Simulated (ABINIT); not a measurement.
# Beyond one shot: SnSe2 (P-3m1)

How far does self-consistency move the gap of SnSe2 (P-3m1)?

Calculated with ABINIT 10.8.3; PBEsol and many-body steps on it, plane waves.

**The experiments to reproduce.**

- Gap 1.21 ± 0.04 eV: quasiparticle gap from STS band edges on large flat area; scanning tunneling spectroscopy, log dI/dV edge fit; 77.6 K; bulk crystal (n-type SnSe2 region of partially converted crystal) (“Lateral heterostructures formed by thermally converting n-type SnSe2 to p-type SnSe”, 2018, arxiv:1804.01202).

- Gap 1 eV: indirect gap from optical absorption (approximate); optical absorption; bulk crystal (quoted in “Lateral heterostructures formed by thermally converting n-type SnSe2 to p-type SnSe”, 2018, arxiv:1804.01202).

- Gap 1.207 eV: direct band-edge excitonic transition; piezoreflectance; 300 K; bulk crystal (CVT-grown single crystal) (“Temperature Dependent Excitonic Transition Energy and Enhanced Electron-Phonon Coupling in Layered Ternary SnS2-xSex Semiconductors with Fully Tunable Stoichiometry”, 2021, pmc:8069899).

Report form: the programs' logs are mostly left out.

## Step 1: Set-up

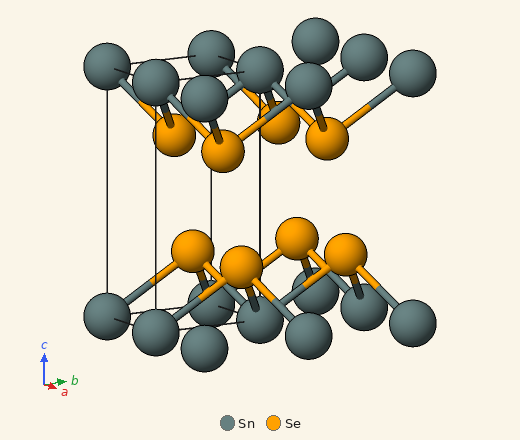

Start, viewed slightly off an axis; tin teal, selenium orange. 2×2×1 cells are drawn. Bonds to atoms that aren't drawn are left out. Some periodic images of atoms are drawn too.

The cell and positions come from the Crystallography Open Database and are kept as given unless a step says otherwise.

## Step 2: Empty states on the mesh, 3×3×2 mesh, 154 bands

This step: ABINIT 10.8.3; DFT, PBEsol, plane waves, norm-conserving pseudopotentials.

The sums over transitions need many empty states on a uniform mesh; this step solves for them.

File run.abi:

```
acell 3*1.0 Angstrom
rprim 
  3.810999999987 0.000000000003 0.000000000000
  -1.905499999996 3.300422813810 0.000000000000
  0.000000000000 0.000000000000 6.136000000000
ntypat 2
znucl 50 34
natom 3
typat 1 2 2
xred 
  0.000000000000 0.000000000000 0.000000000000
  0.333333333333 0.666666666667 0.249000000000
  0.666666666667 0.333333333333 0.751000000000
pp_dirpath "pseudos"
pseudos "Sn.upf, Se.upf"
ecut 48
ngkpt 3 3 2
nshiftk 1
shiftk 0 0 0
kptopt 1
chksymbreak 0
iscf -2
irdden 1
istwfk *1
nband 154
nbdbuf 14
tolwfr 1e-09
nstep 60
prtvol 0
indata_prefix "in"
outdata_prefix "out"
tmpdata_prefix "tmp"
```

Command:

```sh
OMP_NUM_THREADS=1 mpirun -n 4 abinit run.abi > log
```

It took 75 s on 4 MPI ranks of Arm Neoverse V1, shared host; peak memory 0.46 GiB.

This step gave:

| Item | Value |
| --- | --- |
| gap | 1.003 eV |
| k of the valence top | 0, 0, 0 |
| k of the conduction bottom | 0, 0, 0 |
| least direct gap | 1.003 eV |
| k points computed | 6 |
| lowest point of the top converged band, above the valence top | 60.4275 eV |

On this mesh the gap is 1.003 eV.

The density comes from a self-consistent run that is not shown.

## Step 3: Screening, 3×3×2 mesh, 140 bands, screening to 106.1 eV

The RPA dielectric matrix is built and inverted for each q.

This step: RPA screening on PBEsol, plane waves, norm-conserving pseudopotentials.

run.abi, as its differences from that of step 2:

```diff
@@ -21,10 +21,11 @@
 chksymbreak 0
-iscf -2
-irdden 1
 istwfk *1
-nband 154
-nbdbuf 14
-tolwfr 1e-09
-nstep 60
-prtvol 0
+occopt 1
+irdwfk 1
+optdriver 3
+nband 140
+ecuteps 3.9
+inclvkb 2
+awtr 1
+symchi 1
 indata_prefix "in"
```

The job ended after 52 s (4 MPI ranks; peak memory 1.2 GiB).

Numbers from this step:

```yaml
eps_infinity_with_local_fields_on_this_mesh_along_the_program_s_q_direction: 22.02
the_same_without_local_fields: 25.01
plasma_frequency: 35.36 eV
plane_waves_in_the_screening_matrix: 197
```

Local fields lower ε∞ by 12 %. On a Γ-centred mesh this coarse the value itself is usually too large, while a short band sum pulls it down.

## Step 4: G0W0

The self-energy is evaluated for the states that the input lists, and the levels follow from it, in one-shot runs by the linearised quasiparticle equation.

This step: G0W0 on PBEsol, plane waves, norm-conserving pseudopotentials.

run.abi, as its differences from that of step 3:

```diff
@@ -24,8 +24,17 @@
 irdwfk 1
-optdriver 3
+optdriver 4
 nband 140
+gwcalctyp 0
+ecutsigx 48
+symsigma 1
+nkptgw 2
+kptgw 
+  0.0000000000 0.0000000000 0.0000000000
+  0.0000000000 0.0000000000 0.5000000000
+bdgw 
+  33 37
+  34 37
 ecuteps 3.9
-inclvkb 2
-awtr 1
-symchi 1
+irdscr 1
+ppmodel 1
 indata_prefix "in"
```

Run time: 8.8 s. Hardware: 4 MPI ranks; peak memory 1.1 GiB; 35 s of CPU time.

This step gave:

- G0W0 gap on the points computed: 1.63 eV
- starting gap on the mesh: 1.003 eV
- k of the valence top: 0, 0, 0
- k of the conduction bottom: 0, 0, 0
- Z at the valence top: 0.791
- Z at the conduction bottom: 0.808
- least direct G0W0 gap on the computed points: 1.63 eV

The gap on the mesh goes from 1.00 eV to 1.63 eV, a correction of +0.63 eV.

## Step 5: evGW0, cycle 1

This step: evGW0 on PBEsol, plane waves, norm-conserving pseudopotentials.

run.abi, as its differences from that of step 4:

```diff
@@ -26,12 +26,20 @@
 nband 140
-gwcalctyp 0
+gwcalctyp 10
 ecutsigx 48
 symsigma 1
-nkptgw 2
+nkptgw 6
 kptgw 
   0.0000000000 0.0000000000 0.0000000000
+  0.3333333333 0.0000000000 0.0000000000
+  0.3333333333 0.3333333333 0.0000000000
   0.0000000000 0.0000000000 0.5000000000
+  0.3333333333 0.0000000000 0.5000000000
+  0.3333333333 0.3333333333 0.5000000000
 bdgw 
-  33 37
-  34 37
+  30 39
+  30 39
+  30 39
+  30 39
+  30 39
+  30 39
 ecuteps 3.9
```

Elapsed: 53 s, on 4 MPI ranks; peak memory 1.7 GiB.

Numbers from this step:

| Property | Result |
| --- | --- |
| quasiparticle gap on the mesh | 1.780 eV |
| gap of the density functional on the mesh | 1.003 eV |
| k of the valence top | 0, 0, 0 |
| k of the conduction bottom | 0, 0, 0 |
| Z at the valence top | 0.791 |
| Z at the conduction bottom | 0.808 |
| least direct quasiparticle gap on the computed points | 1.780 eV |

Against G0W0 in ABINIT (3×3×2 mesh, 140 bands, screening to 106.1 eV, Godby-Needs plasmon pole), the gap moves by +0.150 eV. This first cycle still uses the starting levels; it takes the full correction, at all points of the mesh, and its linearised value is 1.630 eV.

## Step 6: evGW0, cycle 2

The corrected levels of the last cycle go back in.

run.abi, as its differences from that of step 5:

```diff
@@ -47,2 +47,3 @@
 ppmodel 1
+irdqps 1
 indata_prefix "in"
```

Elapsed: 53 s, on 4 MPI ranks; peak memory 1.7 GiB; 3.5 min of CPU time.

This step gave:

```yaml
quasiparticle_gap_on_the_mesh: 1.687 eV
gap_of_the_density_functional_on_the_mesh: 1.003 eV
k_of_the_valence_top: 0, 0, 0
k_of_the_conduction_bottom: 0, 0, 0
least_direct_quasiparticle_gap_on_the_computed_points: 1.687 eV
```

Against the cycle before, the gap moves by −0.093 eV.

## Step 7: evGW0, cycle 3

run.abi is that of step 6.

Elapsed: 53 s, on 4 MPI ranks; peak memory 1.7 GiB; 3.5 min of CPU time.

This step gave:

```
quasiparticle gap on the mesh                         : 1.697 eV
gap of the density functional on the mesh             : 1.003 eV
k of the valence top                                  : 0, 0, 0
k of the conduction bottom                            : 0, 0, 0
least direct quasiparticle gap on the computed points : 1.697 eV
```

Against the cycle before, the gap moves by +0.010 eV.

## Step 8: Screening, 3×3×2 mesh, 140 bands, screening to 106.1 eV

This step: RPA screening on PBEsol, plane waves, norm-conserving pseudopotentials.

File run.abi:

```
acell 3*1.0 Angstrom
rprim 
  3.810999999987 0.000000000003 0.000000000000
  -1.905499999996 3.300422813810 0.000000000000
  0.000000000000 0.000000000000 6.136000000000
ntypat 2
znucl 50 34
natom 3
typat 1 2 2
xred 
  0.000000000000 0.000000000000 0.000000000000
  0.333333333333 0.666666666667 0.249000000000
  0.666666666667 0.333333333333 0.751000000000
pp_dirpath "pseudos"
pseudos "Sn.upf, Se.upf"
ecut 48
ngkpt 3 3 2
nshiftk 1
shiftk 0 0 0
kptopt 1
chksymbreak 0
istwfk *1
occopt 1
irdwfk 1
optdriver 3
nband 140
ecuteps 3.9
inclvkb 2
awtr 1
symchi 1
gwcalctyp 10
mbpt_sciss 0.754 eV
nqptdm 1
qptdm 
  0 0 0
indata_prefix "in"
outdata_prefix "out"
tmpdata_prefix "tmp"
```

Wall time 27 s (4 MPI ranks); peak memory 1.2 GiB; 1.8 min of CPU time.

This step gave:

- ε∞ with local fields, on this mesh, along the program's q direction: 16.91
- the same without local fields: 18.97
- plasma frequency: 35.36 eV
- plane waves in the screening matrix: 197

This screening uses the functional's bands under a rigid shift, the mean opening of the cycle before.

## Step 9: Screening, 3×3×2 mesh, 140 bands, screening to 106.1 eV

This step: RPA screening on PBEsol from quasiparticle energies, plane waves, norm-conserving pseudopotentials.

run.abi, as its differences from that of step 8:

```diff
@@ -30,7 +30,11 @@
 symchi 1
+irdqps 1
 gwcalctyp 10
-mbpt_sciss 0.754 eV
-nqptdm 1
+nqptdm 5
 qptdm 
-  0 0 0
+  0.3333333333 0.0000000000 0.0000000000
+  0.3333333333 0.3333333333 0.0000000000
+  0.0000000000 0.0000000000 0.5000000000
+  0.3333333333 0.0000000000 0.5000000000
+  0.3333333333 0.3333333333 0.5000000000
 indata_prefix "in"
```

File mrgscr.stdin:

```
2
merged
q0_SCR
out_SCR
1
```

Command:

```sh
OMP_NUM_THREADS=1 mpirun -n 4 abinit run.abi > log; mrgscr < mrgscr.stdin
```

Run time: 30 s. Hardware: 4 MPI ranks; peak memory 1.1 GiB; 2 min of CPU time.

This step gave:

```
plasma frequency                    : 35.36 eV
plane waves in the screening matrix : 197
```

This screening reads the quasiparticle levels of the cycle before.

## Step 10: evGW, cycle 1

This step: evGW on PBEsol, plane waves, norm-conserving pseudopotentials.

run.abi, as its differences from that of step 9:

```diff
@@ -24,12 +24,10 @@
 irdwfk 1
-optdriver 3
+optdriver 4
 nband 140
-ecuteps 3.9
-inclvkb 2
-awtr 1
-symchi 1
-irdqps 1
 gwcalctyp 10
-nqptdm 5
-qptdm 
+ecutsigx 48
+symsigma 1
+nkptgw 6
+kptgw 
+  0.0000000000 0.0000000000 0.0000000000
   0.3333333333 0.0000000000 0.0000000000
@@ -39,2 +37,13 @@
   0.3333333333 0.3333333333 0.5000000000
+bdgw 
+  30 39
+  30 39
+  30 39
+  30 39
+  30 39
+  30 39
+ecuteps 3.9
+irdscr 1
+ppmodel 1
+irdqps 1
 indata_prefix "in"
```

Command:

```sh
OMP_NUM_THREADS=1 mpirun -n 4 abinit run.abi > log
```

Run time: 54 s. Hardware: 4 MPI ranks; peak memory 1.7 GiB; 3.6 min of CPU time.

Numbers from this step:

```yaml
quasiparticle_gap_on_the_mesh: 1.792 eV
gap_of_the_density_functional_on_the_mesh: 1.003 eV
k_of_the_valence_top: 0, 0, 0
k_of_the_conduction_bottom: 0, 0, 0
least_direct_quasiparticle_gap_on_the_computed_points: 1.792 eV
```

Against G0W0 in ABINIT (3×3×2 mesh, 140 bands, screening to 106.1 eV, Godby-Needs plasmon pole), the gap moves by +0.162 eV.

## Step 11: Screening, 3×3×2 mesh, 140 bands, screening to 106.1 eV

This step: RPA screening on PBEsol, plane waves, norm-conserving pseudopotentials.

File run.abi:

```
acell 3*1.0 Angstrom
rprim 
  3.810999999987 0.000000000003 0.000000000000
  -1.905499999996 3.300422813810 0.000000000000
  0.000000000000 0.000000000000 6.136000000000
ntypat 2
znucl 50 34
natom 3
typat 1 2 2
xred 
  0.000000000000 0.000000000000 0.000000000000
  0.333333333333 0.666666666667 0.249000000000
  0.666666666667 0.333333333333 0.751000000000
pp_dirpath "pseudos"
pseudos "Sn.upf, Se.upf"
ecut 48
ngkpt 3 3 2
nshiftk 1
shiftk 0 0 0
kptopt 1
chksymbreak 0
istwfk *1
occopt 1
irdwfk 1
optdriver 3
nband 140
ecuteps 3.9
inclvkb 2
awtr 1
symchi 1
gwcalctyp 10
mbpt_sciss 0.855 eV
nqptdm 1
qptdm 
  0 0 0
indata_prefix "in"
outdata_prefix "out"
tmpdata_prefix "tmp"
```

Wall time 28 s (4 MPI ranks); peak memory 1.2 GiB; 1.9 min of CPU time.

Numbers from this step:

```
ε∞ with local fields, on this mesh, along the program's q direction : 16.44
the same without local fields                                       : 18.42
plasma frequency                                                    : 35.36 eV
plane waves in the screening matrix                                 : 197
```

This screening uses the functional's bands under a rigid shift, the mean opening of the cycle before.

## Step 12: Screening, 3×3×2 mesh, 140 bands, screening to 106.1 eV

This step: RPA screening on PBEsol from quasiparticle energies, plane waves, norm-conserving pseudopotentials.

run.abi, as its differences from that of step 11:

```diff
@@ -30,7 +30,11 @@
 symchi 1
+irdqps 1
 gwcalctyp 10
-mbpt_sciss 0.855 eV
-nqptdm 1
+nqptdm 5
 qptdm 
-  0 0 0
+  0.3333333333 0.0000000000 0.0000000000
+  0.3333333333 0.3333333333 0.0000000000
+  0.0000000000 0.0000000000 0.5000000000
+  0.3333333333 0.0000000000 0.5000000000
+  0.3333333333 0.3333333333 0.5000000000
 indata_prefix "in"
```

mrgscr.stdin is that of step 9.

Command:

```sh
OMP_NUM_THREADS=1 mpirun -n 4 abinit run.abi > log; mrgscr < mrgscr.stdin
```

Elapsed: 31 s, on 4 MPI ranks; peak memory 1.1 GiB.

Numbers from this step:

```yaml
plasma_frequency: 35.36 eV
plane_waves_in_the_screening_matrix: 197
```

This screening reads the quasiparticle levels of the cycle before.

## Step 13: evGW, cycle 2

This step: evGW on PBEsol, plane waves, norm-conserving pseudopotentials.

run.abi, as its differences from that of step 12:

```diff
@@ -24,12 +24,10 @@
 irdwfk 1
-optdriver 3
+optdriver 4
 nband 140
-ecuteps 3.9
-inclvkb 2
-awtr 1
-symchi 1
-irdqps 1
 gwcalctyp 10
-nqptdm 5
-qptdm 
+ecutsigx 48
+symsigma 1
+nkptgw 6
+kptgw 
+  0.0000000000 0.0000000000 0.0000000000
   0.3333333333 0.0000000000 0.0000000000
@@ -39,2 +37,13 @@
   0.3333333333 0.3333333333 0.5000000000
+bdgw 
+  30 39
+  30 39
+  30 39
+  30 39
+  30 39
+  30 39
+ecuteps 3.9
+irdscr 1
+ppmodel 1
+irdqps 1
 indata_prefix "in"
```

Command:

```sh
OMP_NUM_THREADS=1 mpirun -n 4 abinit run.abi > log
```

It took 54 s on 4 MPI ranks; peak memory 1.7 GiB.

Numbers from this step:

- quasiparticle gap on the mesh: 1.797 eV
- gap of the density functional on the mesh: 1.003 eV
- k of the valence top: 0, 0, 0
- k of the conduction bottom: 0, 0, 0
- least direct quasiparticle gap on the computed points: 1.797 eV

Against the cycle before, the gap moves by +0.005 eV.

## Step 14: The runs together

Times are wall times on 4 MPI ranks of Arm Neoverse V1, shared host, good to a factor of about two. A run's time includes the screening step that it read.

| run | mesh | bands | screening cutoff (eV) | DFT gap (eV) | gap on the mesh (eV) | direct (eV) | ε∞ used | time |
| --- | --- | --- | --- | --- | --- | --- | --- | --- |
| G0W0 | 3×3×2 | 140 | 106.1 | 1.003 | 1.630 | 1.630 | 22.02 | 61 s |
| evGW0, cycle 1 | 3×3×2 | 140 | 106.1 | 1.003 | 1.780 | 1.780 | 22.02 | 1.7 min |
| evGW0, cycle 2 | 3×3×2 | 140 | 106.1 | 1.003 | 1.687 | 1.687 | 22.02 | 1.7 min |
| evGW0, cycle 3 | 3×3×2 | 140 | 106.1 | 1.003 | 1.697 | 1.697 | 22.02 | 1.8 min |
| evGW, cycle 1 | 3×3×2 | 140 | 106.1 | 1.003 | 1.792 | 1.792 | 16.91 | 1.8 min |
| evGW, cycle 2 | 3×3×2 | 140 | 106.1 | 1.003 | 1.797 | 1.797 | 16.44 | 1.9 min |

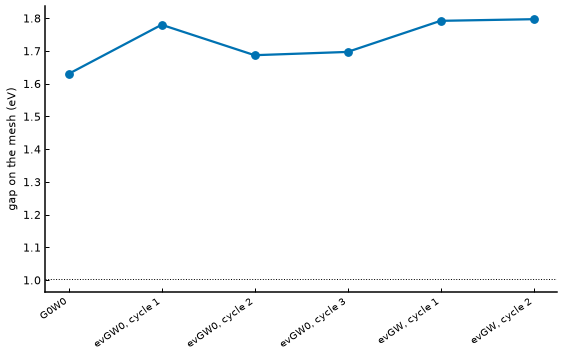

The gap through the cycles; the dotted line is the starting gap.

## Step 15: What came out

- G0W0: 1.630 eV
- evGW0, cycle 1: 1.780 eV
- evGW0, cycle 2: 1.687 eV
- evGW0, cycle 3: 1.697 eV
- evGW, cycle 1: 1.792 eV
- evGW, cycle 2: 1.797 eV
- known limits: not at the basis limit; no spin-orbit coupling; coarse k mesh

What this shows: Only the bands that the input lists are updated; the others, empty or deep, keep the functional's energies or take a rigid shift. The evGW loop starts from the last levels of evGW0, so its cycles and time come on top of those. evGW0 ends at 1.70 eV, +0.07 eV from G0W0, after 3 cycles that took 2.6 min beside the first screening; the last moved the gap by 0.010 eV. evGW ends at 1.80 eV, +0.17 eV from G0W0, after 2 cycles that took 3.7 min beside the first screening; the last moved the gap by 0.005 eV. The first cycle of evGW0 takes the full correction, without the factor Z, so it overshoots the one-shot value. Against experiment, by evGW, cycle 2: the gap of 1.80 eV lies +0.59 eV from the measured 1.21 ± 0.04 eV (electronic, 77.6 K, 2018); the gap of 1.80 eV lies +0.80 eV from the measured 1 eV (indirect, quoted 2018); the direct gap of 1.80 eV lies +0.59 eV from the measured 1.207 eV (exciton, 300 K, 2021). An exciton line or allowed optical edge lies below the quasiparticle gap by the binding energy; a forbidden edge can push the onset above it. These are gaps on the mesh, at modest bands and cutoff. The calculation has static nuclei and no excitons; a measured gap holds zero-point and thermal motion, which mostly lowers it. Bands and cutoff are finite, so the gap is not at the basis limit. The miss can reach some tenths of an eV and take either sign; the mesh is an error of its own. A denser mesh or path gives a starting gap of 0.67 eV: the GW mesh misses a band edge, so its gaps are not the fundamental one. The 3×3×2 mesh is coarse for this cell, which bears on the long-range parts of exchange and screening. In the updated screening the q = 0 part is built from Kohn-Sham bands under a rigid shift, the other q from the quasiparticle levels. The many-body steps are scalar-relativistic: spin-orbit coupling is not in them.

[Paths, hosts, dates, memory and timing lines, banners, echoed tables and standing remarks are left out of the program output.]

[Logs are printed without paths, hosts, clocks, repeated set-up lines and the standing remarks that a program may print on its own settings, such as how far it seeks lower states.]

[Runs of the session that timed out or met a known fault of the program may be left out.]

[Hosts, paths, dates, database ids (printed as entryN), source tags and the programs' standing remarks are cut or masked in the printed files.]

[G0W0 gaps are taken among the corrected bands and points alone; a level outside them can change the order at an edge.]

[Where the unnamed code stands beside ABINIT at settings called matched, ABINIT's density can come from a denser mesh and the files from another edition; pairs whose starting gaps differed by over 0.03 eV were left out, so agreement reads better than it is.]
